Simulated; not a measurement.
# Ti_Zr in ZrO₂ by PBEsol and r²SCAN

Ti on a Zr site (Ti_Zr) in ZrO₂ (Pca2₁), in a supercell of 96 atoms, run with PBEsol and with r²SCAN, both on PBEsol geometries, the first with 2 × 2 × 2 k-points, the second with 1 × 1 × 1 k-points. Chemical potentials are those of the pure elements in each functional. For Zr that is the Zr-rich limit. Other conditions shift all charge states alike, by an amount that depends on the compounds of Ti too. Each panel has its own valence edge at zero. The table lists the levels that lie inside the gap in both.

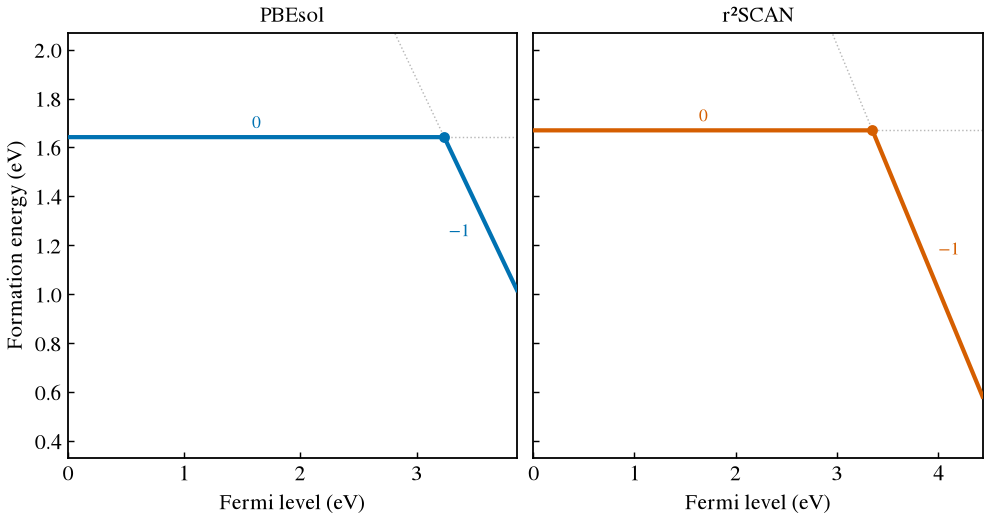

| level above the valence edge (eV) | PBEsol | r²SCAN |
| --- | --- | --- |
| ε(0/−1) | 3.24 | 3.35 |
| gap | 3.86 | 4.44 |

The gap opens from 3.86 eV in PBEsol to 4.44 eV in r²SCAN. Through the gap the lowest state goes 0 → −1 in both. ε(0/−1) moves up by 0.11 eV, counted from each one's valence edge. The k-points differ too, so differences of a tenth of an eV needn't come from the functional. Charge states from 0 to −1 were run. Dotted lines continue the other charge states. Whether ZrO₂ takes this structure at room conditions isn't tested here.

Values given without a source come from calculations.

Measured cost of this study's runs, whether or not they are used above, all on 8 threads of Arm Neoverse V2, shared host:

| run | level | formula | atoms | charge | k-mesh | cutoff | runs | wall time |
| --- | --- | --- | --- | --- | --- | --- | --- | --- |
| cell relaxation | PBEsol | ZrO2 | 12 | 0 | 5×6×6 | 420 eV | 1 | 35 s |
| DFPT phonons | PBEsol | ZrO2 | 12 | 0 | 5×5×5 | 420 eV | 1 | 2.5 min |
| relaxation of atoms | PBEsol | ZrO2; Zr31TiO64 | 24 to 96 | 0 | 1×1×1 to 2×1×2 | 420 eV | 4 | 6 s to 2.3 min each |
| relaxation of atoms | PBEsol, spin-polarised | Zr31TiO64 | 96 | -1 | 1×1×1 | 420 eV | 1 | 5.8 min |
| SCF and bands | PBEsol | ZrO2 | 12 | 0 | 5×6×6 | 420 eV | 2 | 39 s each |
| SCF and fields at the nuclei, from a saved state | PBEsol, spin-polarised | Zr31TiO64 | 96 | -1 | 2×2×2 | 420 eV | 1 | 5.2 min |
| SCF, from a saved state | PBEsol | Zr31TiO64 | 96 | 0 | 2×2×2 | 420 eV | 2 | 1.8 to 2 min each |
| SCF | PBEsol | ZrO2 | 24 | 0 | 4×2×4 | 420 eV | 1 | 8.2 s |
| place-levels (post-processing) | PBEsol | Zr31TiO64 | 96 | 0 | – | – | 1 | 0.26 s |
| SCF | r2SCAN, spin-polarised | Zr31TiO64 | 96 | -1 | 1×1×1 | 500 eV | 1 | 2.1 min |
| SCF | r2SCAN | Zr31TiO64; ZrO2 | 48 to 96 | 0 | 1×1×1 to 2×1×1 | 500 eV | 2 | 20 to 51 s each |
| SCF and bands | r2SCAN | ZrO2 | 12 | 0 | 5×6×6 | 500 eV | 1 | 65 s |
| place-levels (post-processing) | r2SCAN | Zr31TiO64 | 96 | 0 | – | – | 1 | 0.17 s |

Each time is that of one step. Some steps read the files of earlier runs, which need not all be listed here.
